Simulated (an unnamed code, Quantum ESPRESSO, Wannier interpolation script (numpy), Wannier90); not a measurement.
# Au: Hall response at cheaper and tighter settings

Aim: repeat the whole chain for Au with tighter settings, and see what each step buys.

Program: the unnamed code. Level of theory: PBE, plane waves, spinors with spin–orbit coupling; Wannier interpolation. Results are calculated unless marked as measured.

The database entry behind the starting cell differs from later determinations by our own check (0.1 to 0.3 % short, probably kX units), so it need not match the best structure at ambient conditions.

## (1) Starting point

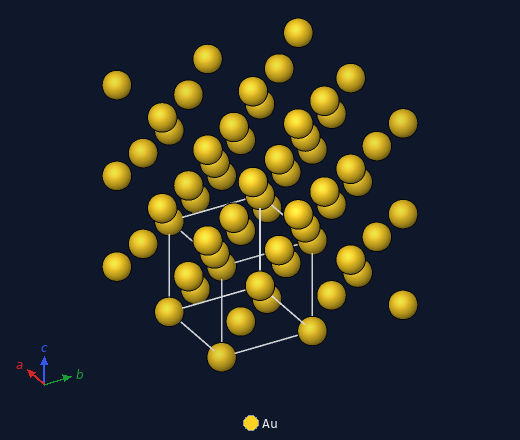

The cell as given, from a free direction (gold yellow). 2×2×2 cells are drawn. This picture shows the conventional cell, with its axes. Some periodic images of atoms are drawn too.

The cell is taken from the Crystallography Open Database. 

## (2) Self-consistent run, the unnamed code

A spin Hall current needs spin–orbit coupling here, so the states are spinors from the start. The run fixes the density and the energy scale for the windows of the Wannier step. A path through the zone is solved too, as a test for the model.

input.yaml reads:

```yaml
crystal:
  lattice:
    - [0.0, 2.035, 2.035]
    - [2.035, 0.0, 2.035]
    - [2.035, 2.035, 0.0]
  atoms:
    - { symbol: Au, position: [0.0, 0.0, 0.0] }
kpoints:
  mp_grid: { grid: [7, 7, 7] }
  band_path:
    path:
      - [0.0, 0.0, 0.0]
      - [0.5, 0.0, 0.5]
      - [0.625, 0.25, 0.625]
      - [0.375, 0.375, 0.75]
      - [0.0, 0.0, 0.0]
      - [0.5, 0.5, 0.5]
    npoints: 15
scf:
  occupations: { method: fermi_dirac, width: 0.05 }
  n_extra_bands: 9
  max_iter: 120
hamiltonian:
  xc: pbe
  pseudopotentials: { kind: nc_fr }
magnetization:
  noncollinear: true
  spin_orbit: true
basis:
  ecutwfc: 720.0
output:
  write_bands: true
  eigenvalues: true
checkpoint:
  write: ck
```

Command:

```
$ dft run input.yaml --threads 4 --pin off --max-ram 8192MiB --backend cpu --events-out ev --progress --plain --runs-dir out
```

Numbers of over 12 decimals in the logs are rounded to 6 here.

The log of the run:

```text
Warning: basis.ecutwfc = 720 eV is below the records' recommended 1034.032677 eV, and the density's cutoff is lower with it unless basis.ecutrho_ratio is high enough to keep the records' density cutoff: compare with a run at a higher cutoff
scf.n_extra_bands = 9 over 19 filled bands (N_el = 19.0): the run solves 28 bands
Engine: dft, aarch64-unknown-linux-gnu
Pseudopotentials: kind: nc_fr
[...]
k-point 0: bands = [... 15 lower, 16.8498, 18.0896, 18.0896, 18.0896, 18.0896, 35.4738, 35.4738, 38.6946, ... 5 higher]
  k-point 1: bands = [... 15 lower, 16.9906, 17.8952, 17.8952, 18.1598, 18.1598, 35.7477, 35.7477, 36.5838, ... 5 higher]
  k-point 2: bands = [... 15 lower, 17.0894, 18.0779, 18.0779, 18.6517, 18.6517, 30.7313, 30.7313, 36.2711, ... 5 higher]
  k-point 19: bands = [... 15 lower, 17.8901, 19.2343, 19.2343, 24.8395, 24.8395, 26.7152, 26.7152, 28.2006, ... 5 higher]
[key lines of the parts left out:]
SCF converged after 6 iterations
Magnetization: |M| = 0.0000 μB,  M = (+0.0000, +0.0000, +0.0000) μB
Free energy (F): -4019.062646 eV
Fermi energy:    20.590072 eV
```

The job ended after 5.3 s (4 threads of Arm Neoverse N1, shared host; peak memory 0.32 GiB; 20 s of CPU time).

Numbers from this step:

```
Fermi energy : 20.59 eV
```

The run, held to time reversal, converged; its Fermi energy lies at 20.59 eV on this program's zero.

The cutoff lies under the one recommended for these potentials, to save time; total energies need not be converged at it.

## (3) Wannier functions

The dense sums are done on a tight-binding model made from this coarse mesh. The frozen window covers the Fermi energy, where the model has to be best; the outer window reaches high to give the trial orbitals states to project on.

Trial orbitals: Au 6s, Au 6p and Au 5d (18 spinor functions). The windows are counted from the Fermi energy of the run before: outer to 37.9 eV above it, frozen to 2.0 eV.

input.yaml, the sections that differ from step 2:

```yaml
kpoints:
  mp_grid: { grid: [7, 7, 7] }
checkpoint:
  read: ck
  post_process_only: true
output:
  wannier:
    kmesh: [5, 5, 5]
    projections:
      - { species: Au, l: s, shell: 6 }
      - { species: Au, l: p, shell: 6 }
      - { species: Au, l: d, shell: 5 }
    seedname: w
    disentanglement: { window: [10.91, 58.44], frozen_window: [10.91, 22.59] }
# crystal, scf, hamiltonian, magnetization, basis: as in step 2
```

The log of the run:

```text
[...]
Au: the file doesn't list 6p, so it is added from the neutral free atom
[...]
Crystal: 1 atoms, lattice volume = 16.855 Å³
Basis set: ecut = 720 eV, 725 PW (Γ)
Bands: 28, of which v1, the nominal top of the filled ones, is band 19 counted from 1 (18 counted from 0)
Symmetry: 48 space group operations + 48 with time reversal
[...]
k-points: 20 of 343
[...]
--- Band table (eV; the first three rows and the last of 20) ---
  k-point 0: bands = [... 15 lower, 16.8498, 18.0896, 18.0896, 18.0896, 18.0896, 35.4738, 35.4738, 38.6946, ... 5 higher]
  k-point 1: bands = [... 15 lower, 16.9906, 17.8952, 17.8952, 18.1598, 18.1598, 35.7477, 35.7477, 36.5838, ... 5 higher]
  k-point 2: bands = [... 15 lower, 17.0894, 18.0779, 18.0779, 18.6517, 18.6517, 30.7313, 30.7313, 36.2711, ... 5 higher]
  k-point 19: bands = [... 15 lower, 17.8901, 19.2343, 19.2343, 24.8395, 24.8395, 26.7152, 26.7152, 28.2006, ... 5 higher]
[key lines of the parts left out:]
Magnetization: |M| = 0.0000 μB,  M = (+0.0000, +0.0000, +0.0000) μB
Free energy (F): -4019.062646 eV
Fermi energy:    20.590072 eV
```

Wall time 12 s (4 threads); peak memory 0.47 GiB; 40 s of CPU time.

The run warns that some states missed the solver's threshold; the test on the path below shows whether that reached the model.

The run wrote the overlaps, projections and energies for the next step.

## (4) Berry-phase sums

Now the model is summed over the zone. Several meshes show the convergence; the finer ones use the symmetry of the state to skip equivalent points.

A script picks the subspace from the projections, lowers the spread by a short descent, and takes spin and orbital operators from the orthonormalised projections. Pairs of states closer than 0.02 eV are damped in the spin and orbital sums (the key broadening serves the optics alone). Meshes are rounded to multiples of the Wannier mesh, and the results are averaged over the point group, which imposes its zeros and equalities. The tops of the windows are set anew from the energies on the Wannier mesh. 

berry.in reads:

```
seed = w
model = projections
fermi_energy = 20.59007
temperature = 300
threads = 4
electrons = 11
meshes = 40 40 40  90 90 90  135 135 135
reduce_mesh = true
outer_window = 10.91 58.13
frozen_window = 10.91 22.59
subspace_iterations = 15
spread_steps = 150
start = atomic
broadening = 0.2
bands_file = bands.tsv
path = 0 0 0  0.5 0 0.5  0.625 0.25 0.625  0.375 0.375 0.75  0 0 0  0.5 0.5 0.5
check_window = 1.5
```

Command:

```
$ python berry.py berry.in
```

The log of the run:

```text
Wannier interpolation of Berry-phase quantities

 bands 46, functions 18, k-points 125 (5 5 5), neighbours 8
 states in the outer window: 32 to 34; frozen: 10 to 12
 subspace: Omega_I = 13.5992 A^2 after 15 iterations; least singular value of the projections 7.13e-02; spread descent 14 steps; share on the trial orbitals 0.9873
 total spread 22.1877 A^2
   n      centre (A)                     spread (A^2)
   1    0.0000    0.0000    0.0000     1.5527
   2    0.0000    0.0000    0.0000     1.5527
   3    0.0000    0.0000    0.0000     1.9147
   4    0.0000    0.0000    0.0000     1.9147
   5    0.0000    0.0000    0.0000     1.9148
   6    0.0000    0.0000    0.0000     1.9148
[...]
sums are averaged over 96 operations of the point group (48 with time reversal)
 Fermi level of the model for 11 electrons at 300 K: 21.2826 eV (+693 meV from the typed one)

 bands on the path within 1.5 eV of the Fermi level: miss against the run's own, r.m.s. 224.3 meV, largest 396 meV (86 levels)
 model ready after 8 s

 anomalous Hall conductivity at the Fermi level (S/cm)
   mesh            T = 0: yz          zx          xy    |  T: yz          zx          xy       seconds   points summed
   40   40   40          0.0         0.0         0.0  |         0.0         0.0         0.0      17.6     64000
   90   90   90          0.0         0.0         0.0  |         0.0         0.0         0.0       6.9     24375
  135  135  135          0.0         0.0         0.0  |         0.0         0.0         0.0      18.6     70000
 mesh 40 40 40: spin Hall z:xy x:yz y:zx     339.5     339.5     339.5; orbital    -881.8    -881.8    -881.8; Nernst   0.000   0.000   0.000
 mesh 90 90 90: spin Hall z:xy x:yz y:zx     339.7     339.7     339.7; orbital    -882.6    -882.6    -882.6; Nernst   0.000   0.000   0.000
 mesh 135 135 135: spin Hall z:xy x:yz y:zx     339.6     339.6     339.6; orbital    -882.6    -882.6    -882.6; Nernst   0.000   0.000   0.000
 largest part removed by the averaging on the shifted mesh 40 40 40 (noise of model and mesh): ahc 0, shc 1, ohc 3

 at the Fermi level, T = 300 K: states below 11.001, density of states 0.270 /eV a cell
[...]
plasma energies xx yy zz (eV):    9.248    9.248    9.248
[...]
spin Hall conductivity ((hbar/e) S/cm); rows current, columns field
   x         0.0        0.0        0.0
             0.0        0.0      339.6
             0.0     -339.6        0.0
   y         0.0        0.0     -339.6
             0.0        0.0        0.0
           339.6        0.0        0.0
   z         0.0      339.6        0.0
          -339.6        0.0        0.0
             0.0        0.0        0.0
 orbital (atom-centred) Hall conductivity ((hbar/e) S/cm); rows current, columns field
   x         0.0        0.0        0.0
             0.0        0.0     -882.6
             0.0      882.6        0.0
   y         0.0        0.0      882.6
             0.0        0.0        0.0
          -882.6        0.0        0.0
   z         0.0     -882.6        0.0
           882.6        0.0        0.0
             0.0        0.0        0.0
[...]
done after 51 s
```

It took 51 s on 4 threads; peak memory 0.22 GiB; 3.1 min of CPU time.

The model misses the run's bands near the Fermi energy by more than 50 meV r.m.s. or 400 meV, so its sums are not taken as properties.

Read from the output:

* least singular value of the projections: 0.07133
* miss along the path near the Fermi energy, r.m.s.: 0.2243 eV
* miss along the path near the Fermi energy, largest: 0.3961 eV

## (5) SCF on spinors, the unnamed code

The chain is run anew with the cutoff, the self-consistent mesh, the Wannier mesh and the top of the frozen window raised together, so their effects aren't told apart.

input.yaml, the sections that differ from step 3:

```yaml
kpoints:
  mp_grid: { grid: [9, 9, 9] }
  band_path:
    path:
      - [0.0, 0.0, 0.0]
      - [0.5, 0.0, 0.5]
      - [0.625, 0.25, 0.625]
      - [0.375, 0.375, 0.75]
      - [0.0, 0.0, 0.0]
      - [0.5, 0.5, 0.5]
    npoints: 15
basis:
  ecutwfc: 830.0
output:
  write_bands: true
  eigenvalues: true
checkpoint:
  write: ck
# crystal, scf, hamiltonian, magnetization: as in step 3
```

Command:

```
$ dft run input.yaml --threads 4 --pin off --max-ram 8192MiB --backend cpu --events-out ev --progress --plain --runs-dir out
```

The log of the run:

```text
[...]
Crystal: 1 atoms, lattice volume = 16.855 Å³
Basis set: ecut = 830 eV, 941 PW (Γ)
Bands: 28, of which v1, the nominal top of the filled ones, is band 19 counted from 1 (18 counted from 0)
Symmetry: 48 space group operations + 48 with time reversal
[...]
k-points: 35 of 729
[...]
k-point 0: bands = [... 15 lower, 16.8480, 18.0877, 18.0877, 18.0877, 18.0877, 35.4729, 35.4729, 38.6914, ... 5 higher]
  k-point 1: bands = [... 15 lower, 16.9257, 17.9588, 17.9588, 18.1205, 18.1205, 35.8992, 35.8992, 37.1603, ... 5 higher]
  k-point 2: bands = [... 15 lower, 17.1453, 17.8329, 17.8329, 18.3641, 18.3641, 33.1593, 33.1593, 36.6728, ... 5 higher]
  k-point 34: bands = [... 15 lower, 17.9225, 19.3116, 19.3116, 24.5786, 24.5786, 27.2022, 27.2022, 28.4069, ... 5 higher]
[key lines of the parts left out:]
SCF converged after 6 iterations
Magnetization: |M| = 0.0000 μB,  M = (+0.0000, +0.0000, +0.0000) μB
Free energy (F): -4019.212464 eV
Fermi energy:    20.941159 eV
```

The job ended after 7.4 s (4 threads; peak memory 0.37 GiB; 28 s of CPU time).

This step gave:

* Fermi energy: 20.94 eV

The run, held to time reversal, converged; its Fermi energy lies at 20.94 eV on this program's zero.

Against the run before, the free energy moves by -150 meV an atom.

## (6) The Wannier set

The Wannier step is made anew for this run.

Trial orbitals: Au 6s, Au 6p and Au 5d (18 spinor functions). The windows are counted from the Fermi energy of the run before: outer to 37.9 eV above it, frozen to 3.0 eV.

input.yaml, the sections that differ from step 5:

```yaml
kpoints:
  mp_grid: { grid: [9, 9, 9] }
checkpoint:
  read: ck
  post_process_only: true
output:
  wannier:
    kmesh: [6, 6, 6]
    projections:
      - { species: Au, l: s, shell: 6 }
      - { species: Au, l: p, shell: 6 }
      - { species: Au, l: d, shell: 5 }
    seedname: w
    disentanglement:
      window: [10.89, 58.79]
      frozen_window: [10.89, 23.94]
      conv_tol: 1.0e-07
      mix: 1.0
    minimise: true
    conv_tol: 1.0e-05
    max_iter: 1500
    write_tb: true
# crystal, scf, hamiltonian, magnetization, basis: as in step 5
```

The log of the run:

```text
[...]
Au: the file doesn't list 6p, so it is added from the neutral free atom
[...]
Crystal: 1 atoms, lattice volume = 16.855 Å³
Basis set: ecut = 830 eV, 941 PW (Γ)
Bands: 28, of which v1, the nominal top of the filled ones, is band 19 counted from 1 (18 counted from 0)
Symmetry: 48 space group operations + 48 with time reversal
[...]
k-points: 35 of 729
[...]
WARN: <dir> 2368 periodic images of 2296 elements of H(R) lie 4.88e-4 to 1.95e-3 Å beyond their element's nearest image, near the 9.77e-4 Å window within which an element is shared among its images; whether they share it moves the interpolated H(k) by 3.5e-2 eV (Frobenius norm, root mean square over the Brillouin zone); at the model's own mesh points H(k) does not change
[key lines of the parts left out:]
Magnetization: |M| = 0.0000 μB,  M = (+0.0000, +0.0000, +0.0000) μB
Free energy (F): -4019.212464 eV
Fermi energy:    20.941159 eV
```

Run time: 28 s. Hardware: 4 threads; peak memory 0.73 GiB; 95 s of CPU time.

Read from the output:

```
gauge-invariant spread                         : 14.04 Å²
total spread                                   : 17.68 Å²
line searches of the spread                    : 75
subspace iterations                            : 59
mean miss of frozen states between mesh points : 0.004730 eV
```

The run warns that some states missed the solver's threshold; the test on the path below shows whether that reached the model.

## (7) Berry-phase sums

The script again builds its own model from the overlaps and sums it.

berry.in reads:

```
seed = w
model = projections
fermi_energy = 20.94116
temperature = 300
threads = 4
electrons = 11
meshes = 42 42 42  90 90 90  132 132 132
reduce_mesh = true
outer_window = 10.89 58.13
frozen_window = 10.89 23.94
subspace_iterations = 15
spread_steps = 150
start = atomic
l_leaves_out = 2  # p shells of the metals
broadening = 0.1
bands_file = bands.tsv
path = 0 0 0  0.5 0 0.5  0.625 0.25 0.625  0.375 0.375 0.75  0 0 0  0.5 0.5 0.5
check_window = 1.5
```

Command:

```
$ python berry.py berry.in
```

The log of the run:

```text
Wannier interpolation of Berry-phase quantities

 bands 46, functions 18, k-points 216 (6 6 6), neighbours 8
 states in the outer window: 32 to 36; frozen: 10 to 12
 subspace: Omega_I = 14.0073 A^2 after 15 iterations; least singular value of the projections 7.16e-02; spread descent 15 steps; share on the trial orbitals 0.9884
 total spread 22.8660 A^2
   n      centre (A)                     spread (A^2)
   1    0.0000    0.0000    0.0000     1.6100
   2    0.0000    0.0000    0.0000     1.6100
   3    0.0000    0.0000    0.0000     1.9980
   4    0.0000    0.0000    0.0000     1.9980
   5    0.0000    0.0000    0.0000     1.9980
   6    0.0000    0.0000    0.0000     1.9980
[...]
sums are averaged over 96 operations of the point group (48 with time reversal)
 Fermi level of the model for 11 electrons at 300 K: 21.1118 eV (+171 meV from the typed one)

 bands on the path within 1.5 eV of the Fermi level: miss against the run's own, r.m.s. 21.0 meV, largest 58 meV (104 levels)
 model ready after 11 s

 anomalous Hall conductivity at the Fermi level (S/cm)
   mesh            T = 0: yz          zx          xy    |  T: yz          zx          xy       seconds   points summed
   42   42   42          0.0         0.0         0.0  |         0.0         0.0         0.0      20.3     74088
   90   90   90          0.0         0.0         0.0  |         0.0         0.0         0.0       7.3     25920
  132  132  132          0.0         0.0         0.0  |         0.0         0.0         0.0      19.1     70848
 mesh 42 42 42: spin Hall z:xy x:yz y:zx     365.1     365.1     365.1; orbital     215.4     215.4     215.4; Nernst   0.000   0.000   0.000
 mesh 90 90 90: spin Hall z:xy x:yz y:zx     364.9     364.9     364.9; orbital     216.0     216.0     216.0; Nernst   0.000   0.000   0.000
 mesh 132 132 132: spin Hall z:xy x:yz y:zx     364.8     364.8     364.8; orbital     215.8     215.8     215.8; Nernst   0.000   0.000   0.000
 largest part removed by the averaging on the shifted mesh 42 42 42 (noise of model and mesh): ahc 0, shc 0, ohc 1

 at the Fermi level, T = 300 K: states below 11.000, density of states 0.292 /eV a cell
[...]
plasma energies xx yy zz (eV):    8.730    8.730    8.730
[...]
spin Hall conductivity ((hbar/e) S/cm); rows current, columns field
   x         0.0        0.0        0.0
             0.0        0.0      364.8
             0.0     -364.8        0.0
   y         0.0        0.0     -364.8
             0.0        0.0        0.0
           364.8        0.0        0.0
   z         0.0      364.8        0.0
          -364.8        0.0        0.0
             0.0        0.0        0.0
 orbital (atom-centred) Hall conductivity ((hbar/e) S/cm); rows current, columns field
   x         0.0        0.0        0.0
             0.0        0.0      215.8
             0.0     -215.8        0.0
   y         0.0        0.0     -215.8
             0.0        0.0        0.0
           215.8        0.0        0.0
   z         0.0      215.8        0.0
          -215.8        0.0        0.0
             0.0        0.0        0.0
[...]
done after 58 s
```

Elapsed: 58 s, on 4 threads; peak memory 0.33 GiB; 3.4 min of CPU time.

Counting electrons on the dense mesh moves the Fermi energy by +171 meV from the typed one; the mesh and smearing of the self-consistent run and the miss of the model all enter. All sums of the script use the moved value.

The model follows the run's bands within 1.5 eV of the Fermi energy to 21 meV r.m.s. and 58 meV at worst, inside the 50 and 400 meV that were set as limits.

On the meshes from coarse to fine the spin Hall component z:xy at 300 K reads 365, 365 and 365 (hbar/e) S/cm. The last step changes it by under 1 %, so at the Fermi energy the sum has settled for this model.

## (8) Self-consistent run, the unnamed code

The chain is run anew with the cutoff, the self-consistent mesh, the Wannier mesh and the top of the frozen window raised together, so their effects aren't told apart.

input.yaml, the sections that differ from step 6:

```yaml
kpoints:
  mp_grid: { grid: [11, 11, 11] }
  band_path:
    path:
      - [0.0, 0.0, 0.0]
      - [0.5, 0.0, 0.5]
      - [0.625, 0.25, 0.625]
      - [0.375, 0.375, 0.75]
      - [0.0, 0.0, 0.0]
      - [0.5, 0.5, 0.5]
    npoints: 15
basis:
  ecutwfc: 1030.0
output:
  write_bands: true
  eigenvalues: true
checkpoint:
  write: ck
# crystal, scf, hamiltonian, magnetization: as in step 6
```

Command:

```
$ dft run input.yaml --threads 4 --pin off --max-ram 8192MiB --backend cpu --events-out ev --progress --plain --runs-dir out
```

The log of the run:

```text
[...]
Crystal: 1 atoms, lattice volume = 16.855 Å³
Basis set: ecut = 1030 eV, 1243 PW (Γ)
Bands: 28, of which v1, the nominal top of the filled ones, is band 19 counted from 1 (18 counted from 0)
Symmetry: 48 space group operations + 48 with time reversal
[...]
k-points: 56 of 1331
[...]
k-point 0: bands = [... 15 lower, 16.8428, 18.0825, 18.0825, 18.0825, 18.0825, 35.4712, 35.4712, 38.6901, ... 5 higher]
  k-point 1: bands = [... 15 lower, 16.8908, 17.9927, 17.9927, 18.1010, 18.1010, 35.7927, 35.7927, 37.6728, ... 5 higher]
  k-point 2: bands = [... 15 lower, 17.0758, 17.8233, 17.8233, 18.2316, 18.2316, 34.6038, 34.6038, 36.6373, ... 5 higher]
  k-point 55: bands = [... 15 lower, 17.8650, 19.3553, 19.3553, 25.2540, 25.2540, 26.6845, 26.6845, 28.0905, ... 5 higher]
[key lines of the parts left out:]
SCF converged after 7 iterations
Magnetization: |M| = 0.0000 μB,  M = (+0.0000, +0.0000, +0.0000) μB
Free energy (F): -4019.227769 eV
Fermi energy:    21.060735 eV
```

The job ended after 13 s (4 threads; peak memory 0.46 GiB; 50 s of CPU time).

Numbers from this step:

```yaml
fermi_energy: 21.06 eV
```

The run, held to time reversal, converged; its Fermi energy lies at 21.06 eV on this program's zero.

Against the run before, the free energy moves by -15 meV an atom.

(Continued in part 2 of 2.)

[Logs and program files are shortened in this print: banners, set-up blocks, solver, clock and traceback lines can be left out without a mark of their own.]

[Logs are printed without paths, hosts, clocks, repeated set-up lines and the standing remarks that a program may print on its own settings, such as how far it seeks lower states.]

[Hosts, paths, dates, database ids (printed as entryN), source tags and the programs' standing remarks are cut or masked in the printed files.]

[Where a cell is said to come from a database of computed structures, the database is the Materials Project.]

[Lattice constants of own cells that a recipe calls measured were typed without a cited source.]

[This study's Quantum ESPRESSO runs used version 7.5.]
